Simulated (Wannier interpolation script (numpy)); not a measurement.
# Anomalous Hall conductivity of Co₃Sn₂S₂ by two programs

Co₃Sn₂S₂ (space group R3̄m, No. 166), a = 5.357 Å and c = 13.127 Å. The same cell went through two programs with PBE and spin–orbit coupling: the unnamed code with norm-conserving potentials and a cutoff of 910 eV, Quantum ESPRESSO with norm-conserving potentials and 980 eV. Both sets of Wannier functions (3 × 3 × 3 k-points) were summed by one script, so the plot compares the states and their Wannier functions, not the sum. Counted along the magnetisation, which points along the c axis, with Fermi occupations at 300 K.

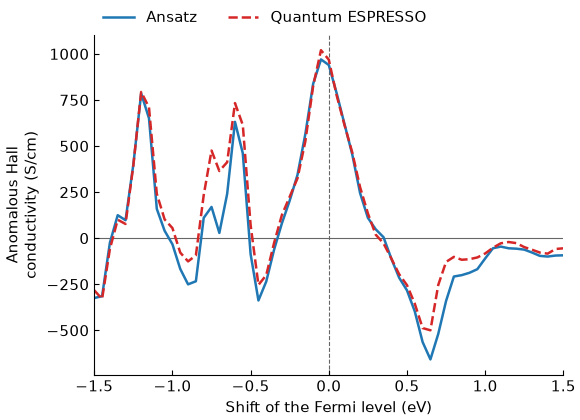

At the Fermi level the anomalous Hall conductivity is 940 with the unnamed code and 969 S/cm with Quantum ESPRESSO. Over the range shown the curves lie at most 336 S/cm apart, at −0.70 eV, or 33 % of the largest value. This is the intrinsic part alone; skew scattering and side jump are left out.

Unless a measurement is named, the values are calculated.

Measured cost of this study's runs, whether or not they are used above (PBE, spin-orbit, Co3Sn2S2, 7 atoms), on shared hosts:

| program | run | k-mesh | cutoff | hardware | wall time |
| --- | --- | --- | --- | --- | --- |
| Wannier interpolation script | sums over meshes up to 72×72×72 | 3×3×3 | 910 eV | 16 threads of Arm Neoverse N1 | 7.9 min |
| Quantum ESPRESSO's pw.x | SCF | 4×4×4 | 979.6 eV | 16 MPI ranks of Arm Neoverse N1 | 3 min |
| Quantum ESPRESSO's pw.x | states at fixed density | 3×3×3 | 979.6 eV | 16 MPI ranks of Arm Neoverse N1 | 6.8 min |
| Wannier interpolation script | sums over meshes up to 72×72×72 | 3×3×3 | 979.6 eV | 16 threads of Arm Neoverse N1 | 5.6 min |

Each time is that of one step. Some steps read the files of earlier runs, which need not all be listed here.
